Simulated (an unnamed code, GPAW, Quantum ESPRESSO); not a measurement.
# Angle-resolved view of monolayer H-TaSe2, part 8 of 8

How far below the vacuum do the levels of monolayer H-TaSe2 lie, and where along the normal do they sit? The plain 1×1 cell leaves out the charge-density wave that the real sheet forms. Spin–orbit coupling is left out of the bands unless a step names it.

From the literature, measured:
- Band energy, second non-dispersive CDW state, below Fermi level: 0.9 eV (ARPES; MBE monolayer on bilayer graphene; Weak non-dispersive feature seen near graphene K point, overlapping graphene pi bands; charge-density-wave phase on a substrate.). “Controlling structure and interfacial interaction of monolayer TaSe2 on bilayer graphene”, 2024, arxiv:2407.19207.
- Band energy, upper non-dispersive band, below Fermi level: 0.3 eV (ARPES; MBE-grown monolayer on bilayer graphene; 10 K; Weak non-dispersive state, seen in the graphene K-point spectrum and overlapping graphene pi bands; charge density wave phase). “Controlling structure and interfacial interaction of monolayer TaSe2 on bilayer graphene”, 2024, pmc:11018566.

unnamed code, Quantum ESPRESSO 7.5 and GPAW 26.7.0; DFT, LDA, plane-wave PAW, default files, scalar-relativistic (the session's first sound run).

So far, work function, upper face (eV): step 3 (relaxation, LDA) 5.52; step 4 (bands by layer, LDA) 5.62; step 6 (Quantum ESPRESSO: planar potential) 5.63; step 9 (GPAW, plane waves, LDA, GPAW) 5.63.

## 10. GPAW with atomic orbitals

This step: DFT, LDA, PAW datasets of GPAW, numerical atomic orbitals (LCAO), scalar-relativistic (GPAW 26.7.0).

An atomic-orbital basis pays off in large cells; this run shows what it costs in accuracy.

run.py reads:

```python
import json
import numpy as np
from ase import Atoms
from ase.parallel import paropen
from gpaw import GPAW, PW, FermiDirac, Mixer, MixerDif, setup_paths

atoms = Atoms(['Se', 'Ta', 'Se'],
              cell=[[3.362247, 0.0, -0.0], [-1.681124, 2.911791, 0.0], [-0.0, 0.0, 18.44682]],
              scaled_positions=[[0.333333, 0.666667, 0.593075], [0.666667, 0.333333, 0.502999], [0.333333, 0.666667, 0.412923]],
              pbc=(True, True, False),
              magmoms=[0.0, -0.6, 0.0])
params = dict(mode='lcao',
              xc='LDA',
              kpts={'size': (12, 12, 1), 'gamma': True},
              occupations=FermiDirac(0.02),
              nbands=-8,
              maxiter=200,
              txt='gs.txt',
              basis='dzp',
              h=0.2,
              mixer=MixerDif(0.05, 8, 80),
              poissonsolver={'dipolelayer': 'xy'})
atoms.calc = calc = GPAW(**params)
atoms.get_potential_energy()
ef = calc.get_fermi_level()
nk, ns = len(calc.get_ibz_k_points()), calc.get_number_of_spins()
out = dict(free=atoms.get_potential_energy(force_consistent=True), ef=ef, nel=calc.get_number_of_electrons(), cell=atoms.cell[:], frac=atoms.get_scaled_positions(wrap=False),
           eig=[[calc.get_eigenvalues(k, s) for k in range(nk)] for s in range(ns)], forces=atoms.get_forces(apply_constraint=False), moments=atoms.get_magnetic_moments())
out['v'] = calc.get_electrostatic_potential().mean(axis=(0, 1))
out['site_potential'] = calc.get_atomic_electrostatic_potentials()
dos = calc.dos(shift_fermi_level=False)
e = ef + np.arange(-30, 12, 0.05)
out['e'], out['dos'] = e - ef, dos.raw_dos(e, width=0.12)
kpts = [[0.333333, 0.333333, 0.0], [0.316667, 0.316667, 0.0], [0.3, 0.3, 0.0], [0.283333, 0.283333, 0.0], ..., [0.35, 0.3, 0.0]]  # list cut here
bands = calc.fixed_density(kpts=kpts, symmetry='off', txt='bands.txt')
out['band_e'] = [[bands.get_eigenvalues(k, s) for k in range(len(kpts))] for s in range(ns)]
bands.write('bands.gpw', mode='all')
with paropen('out.json', 'w') as f:
    json.dump(out, f, default=lambda a: a.tolist())
```

The run is started by

```sh
OMP_NUM_THREADS=1 mpirun -n 8 gpaw python run.py > run.log
```

Numbers of over 12 decimals in the logs are rounded to 6 here.

The program printed:

```text
__  _  _
 | _ |_)|_||  |
 |__||  | ||/\| - 26.7.0

units:  Angstrom and eV
cores:  8
OpenMP: True

Versions:

Paths:

Git-hashes:

OMP_NUM_THREADS: 1

Environment variables:
  GPAW_CPUPY:          False
  GPAW_DEBUG:          False
  GPAW_MPI_BACKEND:    cgpaw
  GPAW_MPI_OPTIONS:    None
  GPAW_NO_C_EXTENSION: False
  GPAW_NO_GPU_MPI:     False
  GPAW_TRACE:          False
  GPAW_USE_GPUS:       False

Input parameters:
  mode=LCAO(),
  basis={'default': 'dzp'},
  h=0.2,
  kpts=MonkhorstPack(size=(12, 12, 1), gamma=True),
  maxiter=200,
  mixer=Pulay(name='pulay', nmaxold=8, beta=0.05, weight=80, sigma=0.015, g_ss=None),
  nbands=-8,
  occupations=Occupations(name='fermi-dirac', width=0.02, fixmagmom=False),
  poissonsolver=PoissonSolver(dipolelayer='xy'),
  xc=XC(name='LDA')

        Se

           Ta

        Se

Atoms  # Å, Bohr magnetons
|   | symbol |         x |        y |         z |    initial magnetic moments |
|---|--------|-----------|----------|-----------|-----------------------------|
| 0 |     Se | -0.000002 | 1.941195 | 10.940348 | ( 0.0000,  0.0000,  0.0000) |
| 1 |     Ta |  1.681125 | 0.970596 |  9.278732 | ( 0.0000,  0.0000, -0.6000) |
| 2 |     Se | -0.000002 | 1.941195 |  7.617116 | ( 0.0000,  0.0000,  0.0000) |

Unit cell  # Å
| periodic |         x |        y |         z |   lengths |     angles |
|----------|-----------|----------|-----------|-----------|------------|
|      yes |  3.362247 | 0.000000 | -0.000000 |  3.362247 |  90.000000 |
|      yes | -1.681124 | 2.911791 |  0.000000 |  3.362247 |  90.000000 |
|       no | -0.000000 | 0.000000 | 18.446820 | 18.446820 | 120.000010 |

Number of symmetries: 1
Symmetry operations  # r_c * U_cc + t_c -> r_c
|   | kind |            matrix            |
|---|------|------------------------------|
| 0 |  E   |  1, 0, 0,  0, 1, 0,  0, 0, 1 |

BZ-sampling:
  Number of BZ points: 144
  Number of IBZ points: 74

  Monkhorst-Pack size: [12, 12, 1]
  Monkhorst-Pack shift: [0.041667, 0.041667, 0.0]

K-points  # in reciprocal-cell coordinates
|     |                                coordinates |     weight |
|-----|--------------------------------------------|------------|
|   0 | ( -0.00000000,  -0.00000000,   0.00000000) | 0.00694444 |
|   1 | ( -0.00000000,   0.08333333,   0.00000000) | 0.01388889 |
|   2 | ( -0.00000000,   0.16666667,   0.00000000) | 0.01388889 |
|   3 | ( -0.00000000,   0.25000000,   0.00000000) | 0.01388889 |
|   4 | ( -0.00000000,   0.33333333,   0.00000000) | 0.01388889 |
|   5 | ( -0.00000000,   0.41666667,   0.00000000) | 0.01388889 |
|   6 | ( -0.00000000,   0.50000000,   0.00000000) | 0.00694444 |
|   7 | (  0.08333333,  -0.41666667,   0.00000000) | 0.01388889 |
|   8 | (  0.08333333,  -0.33333333,   0.00000000) | 0.01388889 |
|   9 | (  0.08333333,  -0.25000000,   0.00000000) | 0.01388889 |
| ... |                                            |            |
[...]
basis functions: 55
Spin-components: 2 (collinear spins)
Bands:           21
Projectors:      16
Spin-degeneracy: 1
Datatype:        <class 'complex'>

  Storage: CPU
  Wave functions: 2_735_040 bytes (341_880 per core)

Parallelization:
  kpt:    8
  domain: 1
  band:   1

Density:
  Valence electrons: 25.0
  Components: 2
  Grid points: [16 16 92]
  Charge: 0.0  # |e|

Potential:
  Grid points: [16 16 92]

species:
  Se:
    name:    Selenium
    Z:       34.0
    valence: 6
    core:    28
    charge:  0.0  # [|e|]
    file:    Se.LDA.gz
    compensation charges:
      type: gauss
      rc: 0.27  # [Å]
      lmax: 2
    cutoffs:
      filter: 1.77  # [Å]
      core: 2.67  # [Å]
    projectors
    | kind |    occ | energy [eV] | rcut [Å] |
    |------|--------|-------------|----------|
    |   4s |  2.000 |     -17.472 |    0.847 |
    |   4p |  4.000 |      -6.656 |    1.005 |
    |    s |        |       9.739 |    0.847 |
    |    p |        |      20.555 |    1.005 |
    |    d |        |       0.000 |    0.847 |

    LCAO basis set for Se:
      Name: dzp
      File: Se.dzp.basis.gz
      Number of radial functions: 5
      Number of spherical harmonics: 13
        l=0, rc=5.7344 Bohr: 4s-sz confined orbital
        l=1, rc=7.2656 Bohr: 4p-sz confined orbital
        l=0, rc=3.1875 Bohr: 4s-dz split-valence wave
        l=1, rc=4.2188 Bohr: 4p-dz split-valence wave
        l=2, rc=7.2656 Bohr: d-type Gaussian polarization
      Number of RI-basis functions 0

  Ta:
    name:    Tantalum
    Z:       73.0
    valence: 13
    core:    60
    charge:  0.0  # [|e|]
    file:    Ta.LDA.gz
    compensation charges:
      type: gauss
      rc: 0.42  # [Å]
      lmax: 2
    cutoffs:
      filter: 2.36  # [Å]
      core: 3.45  # [Å]
    projectors
    | kind |    occ | energy [eV] | rcut [Å] |
    |------|--------|-------------|----------|
    |   5s |  2.000 |     -72.979 |    1.365 |
    |   6s |  2.000 |      -5.599 |    1.365 |
    |   5p |  6.000 |     -39.590 |    1.349 |
    |   6p |  0.000 |      -1.483 |    1.349 |
    |   5d |  3.000 |      -3.794 |    1.307 |
    |    d |        |      23.417 |    1.307 |

    LCAO basis set for Ta:
      Name: dzp
      File: Ta.dzp.basis.gz
      Number of radial functions: 11
      Number of spherical harmonics: 29
[...]
Name: dzp
      File: Se.dzp.basis.gz
      Number of radial functions: 5
      Number of spherical harmonics: 13
        l=0, rc=5.7344 Bohr: 4s-sz confined orbital
        l=1, rc=7.2656 Bohr: 4p-sz confined orbital
        l=0, rc=3.1875 Bohr: 4s-dz split-valence wave
        l=1, rc=4.2188 Bohr: 4p-dz split-valence wave
        l=2, rc=7.2656 Bohr: d-type Gaussian polarization
      Number of RI-basis functions 0

  Ta:
    name:    Tantalum
    Z:       73.0
    valence: 13
    core:    60
    charge:  0.0  # [|e|]
    file:    Ta.LDA.gz
    compensation charges:
      type: gauss
      rc: 0.42  # [Å]
      lmax: 2
    cutoffs:
      filter: 2.36  # [Å]
      core: 3.45  # [Å]
    projectors
    | kind |    occ | energy [eV] | rcut [Å] |
    |------|--------|-------------|----------|
    |   5s |  2.000 |     -72.979 |    1.365 |
    |   6s |  2.000 |      -5.599 |    1.365 |
    |   5p |  6.000 |     -39.590 |    1.349 |
    |   6p |  0.000 |      -1.483 |    1.349 |
    |   5d |  3.000 |      -3.794 |    1.307 |
    |    d |        |      23.417 |    1.307 |

    LCAO basis set for Ta:
      Name: dzp
      File: Ta.dzp.basis.gz
      Number of radial functions: 11
      Number of spherical harmonics: 29
        l=0, rc=3.4531 Bohr: 5s-sz confined orbital
        l=0, rc=9.2500 Bohr: 6s-sz confined orbital
        l=1, rc=4.1562 Bohr: 5p-sz confined orbital
        l=1, rc=13.0938 Bohr: 6p-sz confined orbital
        l=2, rc=7.7188 Bohr: 5d-sz confined orbital
        l=0, rc=2.2031 Bohr: 5s-dz split-valence wave
        l=0, rc=5.5781 Bohr: 6s-dz split-valence wave
        l=1, rc=2.6094 Bohr: 5p-dz split-valence wave
        l=1, rc=8.1250 Bohr: 6p-dz split-valence wave
        l=2, rc=4.5156 Bohr: 5d-dz split-valence wave
        l=1, rc=9.2500 Bohr: p-type Gaussian polarization
      Number of RI-basis functions 0

Reference energy: -555956.666863  # eV

eigensolver:
  <gpaw.new.lcao.eigensolver.LCAOEigensolver object at 0x143fe296e570>
density mixing:
  Pulay-Mixer
  Linear mixing parameters: 0.05
  Old densities: 8
  Fourier metric: weight=80, sigma=0.015

occupation numbers:
  Fermi-Dirac:
    width: 0.0200  # eV

FastPoissonSolver using
    Stencil: 8*3+1=25 point O(h^6) finite-difference Laplacian
    FFT axes: [np.int64(0), np.int64(1)]
    FST axes: [np.int64(2)]

Dipole correction along z-axis
xc functional:
  name: None
interpolation: tri-quintic # 5. degree polynomial

convergence criteria:
- Maximum [total energy] change in last 3 cyles: 0.0005 eV / valence electron
- Maximum integral of absolute [dens]ity change: 0.0001 electrons / valence electron
- Maximum integral of absolute [eigenst]ate change: 4e-08 eV^2 / valence electron
maximum number of iterations: 200

SCF iterations
|iter     |      energy | eigst |  dens |  magmom |
|---------|-------------|-------|-------|---------|
|iter:   1|  -20.908482 |      c|       |  -0.5949|
|iter:   2|  -20.887671 |      c| -1.24 |  -0.5771|
|iter:   3|  -20.822302 |      c| -1.26 |  -0.4669|
|iter:   4|  -20.805562 |      c| -1.43 |  -0.3248|
|iter:   5|  -20.807935 |      c| -1.73 |  -0.2497|
|iter:   6|  -20.808466c|      c| -1.91 |  -0.1731|
|iter:   7|  -20.809451c|      c| -2.19 |  -0.1393|
|iter:   8|  -20.810130c|      c| -2.28 |  -0.1034|
|iter:   9|  -20.810616c|      c| -2.46 |  -0.0712|
|iter:  10|  -20.811061c|      c| -2.64 |  -0.0202|
|iter:  11|  -20.811048c|      c| -3.00 |  -0.0085|
|iter:  12|  -20.810997c|      c| -3.41 |  -0.0259|
|iter:  13|  -20.811055c|      c| -3.07 |  +0.0000|
|iter:  14|  -20.811055c|      c| -4.19c|  -0.0013|

Converged in 14 steps
Energy contributions relative to reference atoms: (reference = -555956.666863)

Energy contributions:
  Kinetic:          36.690752
  Coulomb:         -35.505495
  Zero:              0.139196
  External:          0.000000
  Xc:              -22.134061
  Entropy:          -0.002895
  Spinorbit:         0.000000
  ----------------------------
  Free energy:     -20.812502
  Extrapolated:    -20.811055

dipole moment: (-1.029743, 0.594523, 0.000004)  # |e|*Ang

Total magnetic moment: (0.000000, 0.000000, -0.001307)

Local magnetic moments
|        x |        y |         z |
|----------|----------|-----------|
| 0.000000 | 0.000000 | -0.000020 |  # Se   0
| 0.000000 | 0.000000 | -0.000559 |  # Ta   1
| 0.000000 | 0.000000 | -0.000021 |  # Se   2

Fermi level: -5.627
Eigenvalues  # (at kpt = [-0.000, -0.000, 0.000])
| band index |      eig [eV] | occ [0-1] |      eig [eV] | occ [0-1] |
|------------|---------------|-----------|---------------|-----------|
|          0 |       -73.256 |     1.000 |       -73.257 |     1.000 |
|        ... |               |           |               |           |
|          4 |       -19.992 |     1.000 |       -19.992 |     1.000 |
|          5 |       -18.670 |     1.000 |       -18.670 |     1.000 |
|          6 |       -11.317 |     1.000 |       -11.318 |     1.000 |
|          7 |        -7.531 |     1.000 |        -7.531 |     1.000 |
|          8 |        -7.530 |     1.000 |        -7.531 |     1.000 |
|          9 |        -7.272 |     1.000 |        -7.273 |     1.000 |
|         10 |        -6.316 |     1.000 |        -6.317 |     1.000 |
|         11 |        -6.316 |     1.000 |        -6.316 |     1.000 |
|         12 |        -4.930 |     0.000 |        -4.930 |     0.000 |
[...]
|         16 |        -1.937 |     0.000 |        -1.938 |     0.000 |
|         17 |        -0.377 |     0.000 |        -0.377 |     0.000 |
|         18 |         1.708 |     0.000 |         1.708 |     0.000 |
|         19 |         3.163 |     0.000 |         3.163 |     0.000 |
|         20 |         5.761 |     0.000 |         5.761 |     0.000 |

No gap
No difference between direct/indirect transitions
vacuum-level: 0.000  # V
Workfunctions: 5.627, 5.627 eV (top, bottom)

Forces  # eV/Ang
|        x |        y |        z |
|----------|----------|----------|
|  0.00027 | -0.00016 |  0.30234 |  # Se   0
| -0.00045 |  0.00026 |  0.00110 |  # Ta   1
|  0.00028 | -0.00016 | -0.33527 |  # Se   2

```

Numbers from this step:

- free energy: -20.81 eV
- Fermi energy: -5.627 eV
- site moments: 0, -0.001, 0 μB
- work function, upper face: 5.627 eV
- work function, lower face: 5.627 eV
- DOS at the Fermi level: 2.563 states/eV/cell

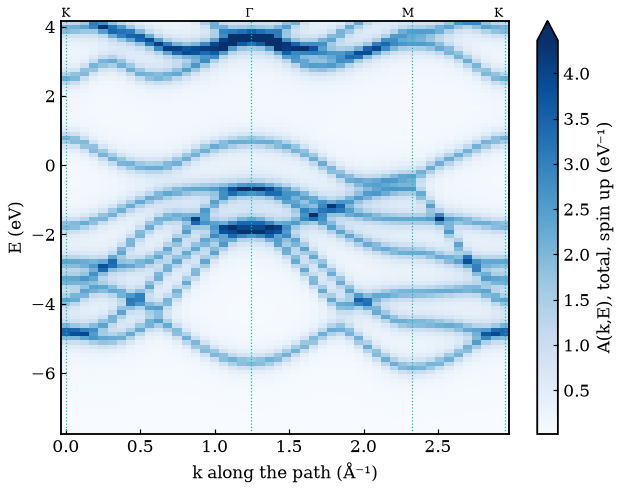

A(k,E), total, spin up over k along the path and E. Zero: Fermi level.

Peaks of A(k,E) at the labelled points: for each region the eleven nearest the zero at most, each over 6 % of that point's highest, and the highest may be left out; weight and spread sum the levels within three half widths or 0.3 eV, so near peaks share levels. Peaks of the spectral function, the first 40 of 85 rows:

```csv
point,weight on,E (eV),A (1/eV),weight near the peak,rms spread of levels (eV)
K,total,-4.8,7.255,4,0.068
K,total,-3.92,4.838,2,0
K,total,-3.32,4.962,2,0
K,total,-2.82,4.78,2,0
K,total,-1.74,4.424,2,0
K,total,0.76,4.33,2,0
K,total,2.5,4.363,2,0
K,total,3.92,4.566,2,0
K,top,-4.8,2.408,1.326,0.067
K,top,-3.92,1.566,0.65,0
K,top,-3.32,1.416,0.541,0
K,top,-2.8,1.987,0.865,0
K,top,-1.74,1.404,0.633,0
K,top,0.76,0.611,0.279,0
K,top,2.5,0.307,0.131,0
K,top,3.92,1.319,0.597,0
K,middle,-4.84,0.599,0.309,0.064
K,middle,-3.92,0.739,0.301,0
K,middle,-3.32,1.307,0.589,0
K,middle,-1.74,0.523,0.232,0
K,middle,0.76,2.478,1.155,0
K,middle,2.5,2.674,1.242,0
K,middle,3.92,1.007,0.4,0
K,bottom,-4.8,2.158,1.187,0.067
K,bottom,-3.92,1.432,0.592,0
K,bottom,-3.32,1.368,0.528,0
K,bottom,-2.8,1.858,0.808,0
K,bottom,-1.74,1.335,0.602,0
K,bottom,0.76,0.581,0.265,0
K,bottom,2.5,0.239,0.099,0
K,bottom,3.92,1.299,0.59,0
Γ,total,-5.7,4.263,2,0
Γ,total,-1.9,9.74,6,0.122
Γ,total,-0.7,8.757,4,0
Γ,total,0.7,4.435,2,0
Γ,total,3.68,16.97,8,0.01
Γ,top,-5.7,1.011,0.474,0
Γ,top,-1.88,1.954,1.421,0.129
Γ,top,-1.66,1.972,1.421,0.129
Γ,top,-0.7,2.453,1.123,0
```

From the Fermi level. The planar mean, electrostatic potential by z:

```csv
z (Å),"planar mean, electrostatic potential (eV)"
0,5.63
1,5.63
2,5.63
3,5.63
4,5.63
5,5.62
6,5.31
7,-2.20
8,-10.7
9,-16.2
10,-6.49
11,-18.5
12,3.56
13,5.57
14,5.63
15,5.63
16,5.63
17,5.63
18,5.63
```

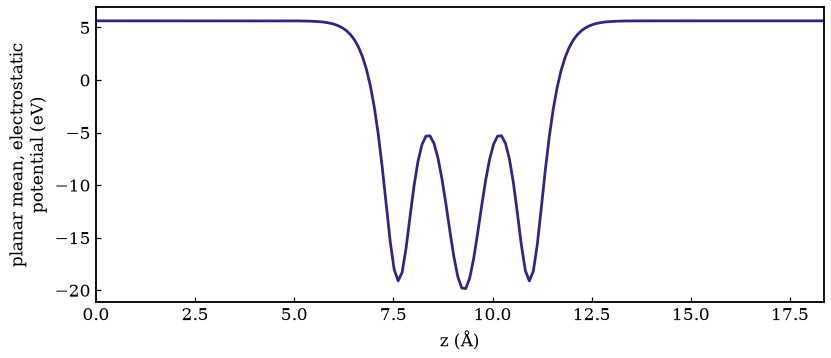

Planar mean, electrostatic potential, plotted against z.

The DOS has structure finer than the step of the table below, so its rows give means over 2 eV, whole bins alone (the curve runs from -15.6 to 7.8 eV). Peaks (eV: height): -12.4: 4.63, -3.6: 4.14, -2.8: 4.45, -1.4: 6.08, 2.8: 3.13, 3.4: 5.91, 4.2: 3.12.

DOS against E, zero at the Fermi level; means over each step:

```csv
E (eV),DOS (states/eV/cell)
-14,0.476
-12,1.52
-10,0
-8,0
-6,0.609
-4,2.17
-2,2.82
0,1.40
2,0.533
4,2.76
6,1.34
```

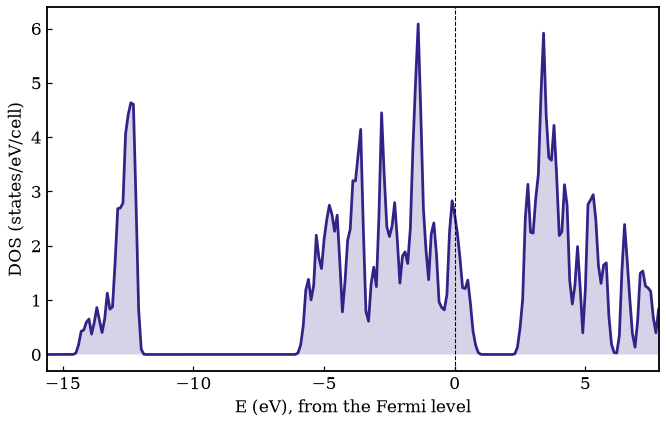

DOS against E.

Levels are drawn here with a half width of 0.15 eV, so heights of A(k,E) don't compare between steps with other widths.

## 11. Cross-check between programs

Each program ran the same cell and functional with its own potentials and basis. Levels are from each run's zero of energy. The LCAO run uses a double-zeta polarised basis, which isn't converged: its levels can miss those of plane waves by tenths of an eV or more, filled ones included.

```csv
quantity,unnamed code,QE,GPAW,GPAW LCAO
"work function, upper face (eV)",5.62,5.63,5.63,5.63
level at K (eV),-1.75,-1.74,-1.74,-1.75
level at K (eV),-1.75,-1.74,-1.74,-1.75
level at K (eV),0.74,0.74,0.74,0.76
level at K (eV),0.74,0.74,0.74,0.76
level at Γ (eV),-0.69,-0.69,-0.69,-0.69
level at Γ (eV),-0.69,-0.69,-0.69,-0.69
level at Γ (eV),0.60,0.60,0.60,0.70
level at Γ (eV),0.60,0.60,0.60,0.70
level at M (eV),-0.68,-0.68,-0.68,-0.69
level at M (eV),-0.68,-0.68,-0.68,-0.69
level at M (eV),-0.35,-0.35,-0.35,-0.35
level at M (eV),-0.35,-0.35,-0.35,-0.35
```

## 12. What came out

| Quantity | Value |
| --- | --- |
| work function | 5.62 eV |

The Fermi level of monolayer H-TaSe2 lies 5.62 eV below the vacuum. At 21.2 eV the valence spectrum has its highest listed peaks within 10.8 eV at 0.1 eV (Ta 5d), 1.4 eV (Se 4p), 2.7 eV (Ta 5d), 3.6 eV (Ta 5d) and 4.7 eV (Ta 5d). At 1486.7 eV the valence spectrum has its highest listed peaks within 13 eV at 0.1 eV (Ta 5d), 1.4 eV (Se 4p), 2.7 eV (Se 4p), 3.6 eV (Se 4p) and 12.5 eV (Se 4s). The shell named is the one with most of the intensity, cross sections included, not always the one with most states there. In the main run, from 1486.7 eV towards hard X-rays the Se 4s share grows by 19 points, as its cross section falls more slowly with photon energy than those of the shells it gains on. The plane-wave programs agree on the work function, upper face to 0.01 eV. Over the 12 levels in this table, those of QE differ from the unnamed code's by 0.002 eV on average and 0.007 eV at most, matching each to the nearest level within 0.3 eV. Over the 12 levels in this table, those of GPAW differ from the unnamed code's by 0.005 eV on average and 0.013 eV at most, matching each to the nearest level within 0.3 eV. Over the 12 levels in this table, those of GPAW LCAO differ from the unnamed code's by 0.023 eV on average and 0.101 eV at most, matching each to the nearest level within 0.3 eV. No difference from the measured values is worked out, since they weren't matched one to one with these outputs. This material forms a charge-density wave below an ordering temperature, which the 1×1 cell can't hold. Small or evenly spaced maxima in the DOS and spectra can be ripples of the k-mesh. Spin–orbit coupling is left out, which matters for the heavy atoms here.

[Logs are printed without paths, hosts, clocks, repeated set-up lines and the standing remarks that a program may print on its own settings, such as how far it seeks lower states.]

[Hosts, paths, dates, database ids (printed as entryN), source tags and the programs' standing remarks are cut or masked in the printed files.]

[Maps of the electrostatic potential energy from the unnamed code leave out the sawtooth potential of an applied field or a dipole correction, so their vacuum need not be flat; work functions include it.]
